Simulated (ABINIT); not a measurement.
## Dielectric calculation of CsPbBr$_{3}$ (part 1 of 3)

System: CsPbBr$_{3}$ (Pm-3m, 5 atoms in the cell).
Method: Kohn-Sham DFT of a periodic cell, PBE, SPMS NC PBE v1.0, no spin polarisation (ABINIT 10.8.3).

The structure derives from an entry of the Crystallography Open Database.

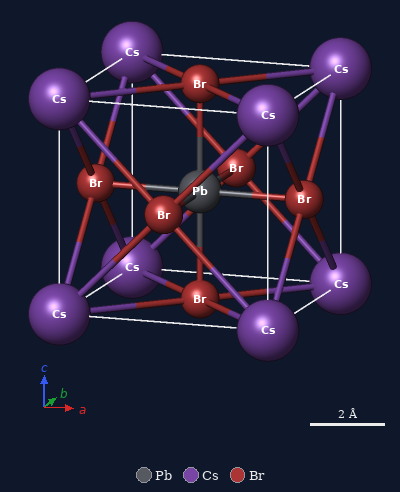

**Figure 1.** The structure as given in the input (ball-and-stick view of the cell of the calculation, seen slightly off an axis). An atom can appear more than once, as a periodic image. Near neighbours in the periodic cell (some may lie outside the picture): Pb has 6 Br at 3.00 Å; Cs has 12 Br at 4.25 Å; Br has 4 Cs at 4.25 Å and 2 Pb at 3.00 Å.

**Input file**
```
ndtset 3

pp_dirpath "./"
pseudos "82_Pb_14_3.0_3.1_pbe_n_v1.0.psp8, 55_Cs_9_2.2_2.5_pbe_n_v1.0.psp8, 35_Br_7_2.1_2.2_pbe_n_v1.0.psp8"

acell 3*1.0 Angstrom
rprim
     6.0074890200     0.0000000000     0.0000000000
     0.0000000000     6.0074890200     0.0000000000
     0.0000000000     0.0000000000     6.0074890200
ntypat 3
znucl 82 55 35
natom 5
typat 1 2 3 3 3
chkprim 0
chksymtnons 0
tolsym 1.0e-6
xred
            1/2            1/2            1/2
            0.0            0.0            0.0
            1/2            1/2            0.0
            1/2            0.0            1/2
            0.0            1/2            1/2

ecut 18.0
ecutsm 0.5

ngkpt 4 4 4
nshiftk 1
shiftk 0.5 0.5 0.5

ixc 11

nband 22
occopt 1

nstep 80
diemac 6.0

prteig 0
prtebands 0
prtwf 0
prtden 0
prtpot 0

kptopt1 1
tolvrs1 1.0e-15
prtwf1 1

iscf2 -3
rfelfd2 2
rfdir2 1 1 1
getwfk2 1
kptopt2 2
nqpt2 1
qpt2 0.0 0.0 0.0
tolwfr2 1.0e-18
prtwf2 1

rfelfd3 3
rfdir3 1 1 1
getwfk3 1
getddk3 2
kptopt3 2
nqpt3 1
qpt3 0.0 0.0 0.0
tolvrs3 1.0e-9
```

**File mrgddb.in**
```
merged_DDB
CsPbBr3
2
runo_DS1_DDB
runo_DS3_DDB
```

**File anaddb.abi**
```
ddb_filepath "merged_DDB"
output_file "anaddb.abo"
outdata_prefix "ana"
asr 1
chneut 1
dipdip 1
dieflag 2
enunit 0
```

Command:
```bash
abinit run.abi > log 2>&1
mrgddb < mrgddb.in > mrgddb.log 2>&1
anaddb anaddb.abi > anaddb.log 2>&1
```

**Output**
```
.Version 10.8.3 of ABINIT
 DATASET    1 : space group Pm -3 m (#221); Bravais cP (primitive cubic)
================================================================================
 Values of the parameters that define the memory need for DATASET  1.
     intxc =       0    ionmov =       0      iscf =       7    lmnmax =       8
     lnmax =       8     mgfft =      45  mpssoang =       4    mqgrid =    3001
     natom =       5  nloc_mem =       1    nspden =       1   nspinor =       1
    nsppol =       1      nsym =      48    n1xccc =    2501    ntypat =       3
    occopt =       1   xclevel =       2
       mpw =        5361          nfft =       91125          nkpt =           4
================================================================================
================================================================================

 DATASET    2 : space group Pm -3 m (#221); Bravais cP (primitive cubic)
================================================================================
 Values of the parameters that define the memory need for DATASET  2 (RF).
     intxc =       0      iscf =      -3    lmnmax =       8     lnmax =       8
     mgfft =      45  mpssoang =       4    mqgrid =    3001     natom =       5
  nloc_mem =       1    nspden =       1   nspinor =       1    nsppol =       1
      nsym =      48    n1xccc =    2501    ntypat =       3    occopt =       1
   xclevel =       2
      nfft =       91125          nkpt =          32
================================================================================
================================================================================

 DATASET    3 : space group Pm -3 m (#221); Bravais cP (primitive cubic)
================================================================================
 Values of the parameters that define the memory need for DATASET  3 (RF).
     intxc =       0      iscf =       7    lmnmax =       8     lnmax =       8
     mgfft =      45  mpssoang =       4    mqgrid =    3001     natom =       5
  nloc_mem =       1    nspden =       1   nspinor =       1    nsppol =       1
      nsym =      48    n1xccc =    2501    ntypat =       3    occopt =       1
   xclevel =       2
      nfft =       91125          nkpt =          32
================================================================================
================================================================================

--------------------------------------------------------------------------------
------------- Echo of variables that govern the present computation ------------
--------------------------------------------------------------------------------
 -outvars: echo values of preprocessed input variables --------
            acell      1.8897261259E+00  1.8897261259E+00  1.8897261259E+00 Bohr
              amu      2.07200000E+02  1.32905430E+02  7.99040000E+01
          chkprim           0
      chksymtnons           0
           diemac      6.00000000E+00
             ecut      1.80000000E+01 Hartree
           ecutsm      5.00000000E-01 Hartree
           getddk1          0
           getddk2          0
           getddk3          2
           getwfk1          0
           getwfk2          1
           getwfk3          1
             iscf1          7
             iscf2         -3
             iscf3          7
              ixc          11
           jdtset        1    2    3
           kptopt1          1
           kptopt2          2
           kptopt3          2
         kptrlatt        4    0    0      0    4    0      0    0    4
          kptrlen      4.54100358E+01
            natom           5
            nband1         22
            nband2         22
            nband3         22
           ndtset           3
            ngfft          45      45      45
             nkpt1          4
             nkpt2         32
             nkpt3         32
             nqpt1          0
             nqpt2          1
             nqpt3          1
            nstep          80
             nsym          48
           ntypat           3
        optdriver1          0
        optdriver2          1
        optdriver3          1
           prtden           0
        prtebands           0
           prteig           0
            prtwf1          1
            prtwf2          1
            prtwf3          0
           rfelfd1          0
           rfelfd2          2
           rfelfd3          3
            rprim      6.0074890200E+00  0.0000000000E+00  0.0000000000E+00
                       0.0000000000E+00  6.0074890200E+00  0.0000000000E+00
                       0.0000000000E+00  0.0000000000E+00  6.0074890200E+00
           shiftk      5.00000000E-01  5.00000000E-01  5.00000000E-01
          spgroup         221
           tolsym      1.00000000E-06
           tolvrs1     1.00000000E-15
           tolvrs2     0.00000000E+00
           tolvrs3     1.00000000E-09
           tolwfr1     0.00000000E+00
           tolwfr2     1.00000000E-18
           tolwfr3     0.00000000E+00
            typat      1  2  3  3  3
           xangst      3.0037445100E+00  3.0037445100E+00  3.0037445100E+00
                       0.0000000000E+00  0.0000000000E+00  0.0000000000E+00
                       3.0037445100E+00  3.0037445100E+00  0.0000000000E+00
                       3.0037445100E+00  0.0000000000E+00  3.0037445100E+00
                       0.0000000000E+00  3.0037445100E+00  3.0037445100E+00
            xcart      5.6762544761E+00  5.6762544761E+00  5.6762544761E+00
                       0.0000000000E+00  0.0000000000E+00  0.0000000000E+00
                       5.6762544761E+00  5.6762544761E+00  0.0000000000E+00
                       5.6762544761E+00  0.0000000000E+00  5.6762544761E+00
                       0.0000000000E+00  5.6762544761E+00  5.6762544761E+00
             xred      5.0000000000E-01  5.0000000000E-01  5.0000000000E-01
                       0.0000000000E+00  0.0000000000E+00  0.0000000000E+00
                       5.0000000000E-01  5.0000000000E-01  0.0000000000E+00
                       5.0000000000E-01  0.0000000000E+00  5.0000000000E-01
                       0.0000000000E+00  5.0000000000E-01  5.0000000000E-01
            znucl       82.00000   55.00000   35.00000

================================================================================

 chkinp: Checking input parameters for consistency, jdtset=   1.

 chkinp: Checking input parameters for consistency, jdtset=   2.

 chkinp: Checking input parameters for consistency, jdtset=   3.

================================================================================
== DATASET  1 ==================================================================

--- !DatasetInfo
iteration_state: {dtset: 1, }
dimensions: {natom: 5, nkpt: 4, mband: 22, nsppol: 1, nspinor: 1, nspden: 1, mpw: 5361, }
cutoff_energies: {ecut:  18.0, pawecutdg:  -1.0, }
electrons: {nelect:   4.40000000E+01, charge:   0.00000000E+00, occopt:   1.00000000E+00, tsmear:   1.00000000E-02, }
meta: {optdriver: 0, ionmov: 0, optcell: 0, iscf: 7, paral_kgb: 0, }
...

 Exchange-correlation functional for the present dataset will be:
  GGA: Perdew-Burke-Ernzerhof functional - ixc=11
  J.P.Perdew, K.Burke, M.Ernzerhof, PRL 77, 3865 (1996)

 Real(R)+Recip(G) space primitive vectors, cartesian coordinates (Bohr,Bohr^-1):
 R(1)= 11.3525090  0.0000000  0.0000000  G(1)=  0.0880863  0.0000000  0.0000000
 R(2)=  0.0000000 11.3525090  0.0000000  G(2)=  0.0000000  0.0880863  0.0000000
 R(3)=  0.0000000  0.0000000 11.3525090  G(3)=  0.0000000  0.0000000  0.0880863
 Unit cell volume ucvol=  1.4631052E+03 bohr^3
 Angles (23,13,12)=  9.00000000E+01  9.00000000E+01  9.00000000E+01 degrees

 getcut: wavevector=  0.0000  0.0000  0.0000  ngfft=  45  45  45
         ecut(hartree)=     18.000   => boxcut(ratio)=   2.02936

--- Pseudopotential description ------------------------------------------------
- pspini: atom type   1  psp file is ./82_Pb_14_3.0_3.1_pbe_n_v1.0.psp8
  82.00000  14.00000    220801                znucl, zion, pspdat
    8   11    2    4       600   0.00000      pspcod,pspxc,lmax,lloc,mmax,r2well
    5.99000000000000    6.00000000000000    0.00000000000000   rchrg,fchrg,qchrg
     nproj     2     2     2
     extension_switch     1

- pspini: atom type   2  psp file is ./55_Cs_9_2.2_2.5_pbe_n_v1.0.psp8
  55.00000   9.00000    210704                znucl, zion, pspdat
    8   11    3    4       600   0.00000      pspcod,pspxc,lmax,lloc,mmax,r2well
    5.99000000000000    5.00000000000000    0.00000000000000   rchrg,fchrg,qchrg
     nproj     2     2     2     2
     extension_switch     1

- pspini: atom type   3  psp file is ./35_Br_7_2.1_2.2_pbe_n_v1.0.psp8
  35.00000   7.00000    220723                znucl, zion, pspdat
    8   11    2    4       600   0.00000      pspcod,pspxc,lmax,lloc,mmax,r2well
    5.99000000000000    8.00000000000000    0.00000000000000   rchrg,fchrg,qchrg
     nproj     2     2     2
     extension_switch     1

   5.91207421E+03                                ecore*ucvol(ha*bohr**3)
--------------------------------------------------------------------------------

================================================================================

--- !BeginCycle
iteration_state: {dtset: 1, }
solver: {iscf: 7, nstep: 80, nline: 4, wfoptalg: 0, }
tolerances: {tolvrs: 1.00E-15, }
...

     iter   Etot(hartree)      deltaE(h)  residm     vres2
 ETOT  1  -132.95664647265    -1.330E+02 1.013E-01 1.138E+02
 ETOT  2  -133.29167081900    -3.350E-01 4.440E-05 1.300E+01
 ETOT  3  -133.29377749751    -2.107E-03 3.329E-05 1.758E+00
 ETOT  4  -133.29380621620    -2.872E-05 7.965E-07 1.466E-01
 ETOT  5  -133.29384804142    -4.183E-05 2.870E-07 1.936E-02
 ETOT  6  -133.29384997771    -1.936E-06 8.095E-09 4.119E-04
 ETOT  7  -133.29385004847    -7.076E-08 3.939E-10 2.600E-05
 ETOT  8  -133.29385005285    -4.375E-09 2.718E-11 6.939E-07
 ETOT  9  -133.29385005299    -1.394E-10 3.184E-12 9.147E-08
 ETOT 10  -133.29385005301    -1.873E-11 1.239E-13 6.294E-09
 ETOT 11  -133.29385005301    -6.366E-12 2.628E-14 1.243E-10
 ETOT 12  -133.29385005301     1.990E-12 7.710E-16 7.680E-12
 ETOT 13  -133.29385005301     1.393E-12 7.006E-17 1.558E-12
 ETOT 14  -133.29385005301    -2.046E-12 5.400E-18 4.985E-14
 ETOT 15  -133.29385005301     3.439E-12 4.338E-19 5.960E-15
 ETOT 16  -133.29385005301    -1.563E-12 2.606E-20 2.811E-16

 At SCF step   16       vres2   =  2.81E-16 < tolvrs=  1.00E-15 =>converged.

 Cartesian components of stress tensor (hartree/bohr^3)
  sigma(1 1)=  5.21422857E-06  sigma(3 2)=  0.00000000E+00
  sigma(2 2)=  5.21422857E-06  sigma(3 1)=  0.00000000E+00
  sigma(3 3)=  5.21422857E-06  sigma(2 1)=  0.00000000E+00

--- !ResultsGS
iteration_state: {dtset: 1, }
comment   : Summary of ground state results
lattice_vectors:
- [ 11.3525090,   0.0000000,   0.0000000, ]
- [  0.0000000,  11.3525090,   0.0000000, ]
- [  0.0000000,   0.0000000,  11.3525090, ]
lattice_lengths: [  11.35251,   11.35251,   11.35251, ]
lattice_angles: [ 90.000,  90.000,  90.000, ] # degrees, (23, 13, 12)
lattice_volume:   1.4631052E+03
convergence: {deltae: -1.563E-12, res2:  2.811E-16, residm:  2.606E-20, diffor: null, }
etotal    :  -1.33293850E+02
entropy   :   0.00000000E+00
fermie    :  -3.87741775E-03
cartesian_stress_tensor: # hartree/bohr^3
- [  5.21422857E-06,   0.00000000E+00,   0.00000000E+00, ]
- [  0.00000000E+00,   5.21422857E-06,   0.00000000E+00, ]
- [  0.00000000E+00,   0.00000000E+00,   5.21422857E-06, ]
pressure_GPa:  -1.5341E-01
xred      :
- [  5.0000E-01,   5.0000E-01,   5.0000E-01, Pb]
- [  0.0000E+00,   0.0000E+00,   0.0000E+00, Cs]
- [  5.0000E-01,   5.0000E-01,   0.0000E+00, Br]
- [  5.0000E-01,   0.0000E+00,   5.0000E-01, Br]
- [  0.0000E+00,   5.0000E-01,   5.0000E-01, Br]
cartesian_forces: # hartree/bohr
- [ -0.00000000E+00,  -0.00000000E+00,  -0.00000000E+00, ]
- [ -0.00000000E+00,  -0.00000000E+00,  -0.00000000E+00, ]
- [ -0.00000000E+00,  -0.00000000E+00,  -0.00000000E+00, ]
- [ -0.00000000E+00,  -0.00000000E+00,  -0.00000000E+00, ]
- [ -0.00000000E+00,  -0.00000000E+00,  -0.00000000E+00, ]
force_length_stats: {min:   0.00000000E+00, max:   0.00000000E+00, mean:   0.00000000E+00, }
...

 Integrated electronic density in atomic spheres:
 ------------------------------------------------
 Atom  Sphere_radius  Integrated_density
    1        2.00000          9.84075164
    2        2.00000          4.49637051
    3        2.00000          4.22126833
    4        2.00000          4.22126833
    5        2.00000          4.22126833
================================================================================

 ----iterations are completed or convergence reached----

 Mean square residual over all n,k,spin=   40.264E-22; max=  26.059E-21
 reduced coordinates (array xred) for    5 atoms
       0.500000000000      0.500000000000      0.500000000000
       0.000000000000      0.000000000000      0.000000000000
       0.500000000000      0.500000000000      0.000000000000
       0.500000000000      0.000000000000      0.500000000000
       0.000000000000      0.500000000000      0.500000000000
 rms dE/dt=  0.0000E+00; max dE/dt=  0.0000E+00; dE/dt below (all hartree)
    1       0.000000000000      0.000000000000      0.000000000000
    2       0.000000000000      0.000000000000      0.000000000000
    3       0.000000000000      0.000000000000      0.000000000000
    4       0.000000000000      0.000000000000      0.000000000000
    5       0.000000000000      0.000000000000      0.000000000000

 cartesian coordinates (angstrom) at end:
    1      3.00374451000000     3.00374451000000     3.00374451000000
    2      0.00000000000000     0.00000000000000     0.00000000000000
    3      3.00374451000000     3.00374451000000     0.00000000000000
    4      3.00374451000000     0.00000000000000     3.00374451000000
    5      0.00000000000000     3.00374451000000     3.00374451000000

 cartesian forces (hartree/bohr) at end:
    1     -0.00000000000000    -0.00000000000000    -0.00000000000000
    2     -0.00000000000000    -0.00000000000000    -0.00000000000000
    3     -0.00000000000000    -0.00000000000000    -0.00000000000000
    4     -0.00000000000000    -0.00000000000000    -0.00000000000000
    5     -0.00000000000000    -0.00000000000000    -0.00000000000000
 frms,max,avg= 0.0000000E+00 0.0000000E+00   0.000E+00  0.000E+00  0.000E+00 h/b

 cartesian forces (eV/Angstrom) at end:
    1     -0.00000000000000    -0.00000000000000    -0.00000000000000
    2     -0.00000000000000    -0.00000000000000    -0.00000000000000
    3     -0.00000000000000    -0.00000000000000    -0.00000000000000
    4     -0.00000000000000    -0.00000000000000    -0.00000000000000
    5     -0.00000000000000    -0.00000000000000    -0.00000000000000
 frms,max,avg= 0.0000000E+00 0.0000000E+00   0.000E+00  0.000E+00  0.000E+00 e/A
 length scales=  1.889726125908  1.889726125908  1.889726125908 bohr
              =  1.000000000000  1.000000000000  1.000000000000 angstroms
 Fermi (or HOMO) energy (hartree) =  -0.00388   Average Vxc (hartree)=  -0.27610
 Eigenvalues (hartree) for nkpt=   4  k points:
 kpt#   1, nband= 22, wtk=  0.12500, kpt=  0.1250  0.1250  0.1250 (reduced coord)
  -0.75560   -0.58615   -0.58615   -0.58274   -0.58274   -0.58274   -0.49896   -0.48115
  -0.48115   -0.26968   -0.26968   -0.26940   -0.23853   -0.10656   -0.10656   -0.09836
  -0.04343   -0.04343   -0.03999   -0.03722   -0.03558   -0.03558
 prteigrs : prtvol=0 or 1, do not print more k-points.

--- !EnergyTerms
iteration_state     : {dtset: 1, }
comment             : Components of total free energy in Hartree
kinetic             :  4.32653170272717E+01
hartree             :  3.04433340049873E+01
xc                  : -3.76468134780759E+01
Ewald energy        : -8.16103589105963E+01
psp_core            :  4.04077173258718E+00
local_psp           : -9.19692524636673E+01
non_local_psp       :  1.83152034483845E-01
total_energy        : -1.33293850053009E+02
total_energy_eV     : -3.62711043800631E+03
band_energy         : -1.33681669422480E+01
...

 Cartesian components of stress tensor (hartree/bohr^3)
  sigma(1 1)=  5.21422857E-06  sigma(3 2)=  0.00000000E+00
  sigma(2 2)=  5.21422857E-06  sigma(3 1)=  0.00000000E+00
  sigma(3 3)=  5.21422857E-06  sigma(2 1)=  0.00000000E+00
```

Run time: a run of the ABINIT calculation behind this (5 atoms in its input) took 2.8 min on 4 MPI ranks of Arm Neoverse V2. The host was shared with other jobs, which can slow a run.
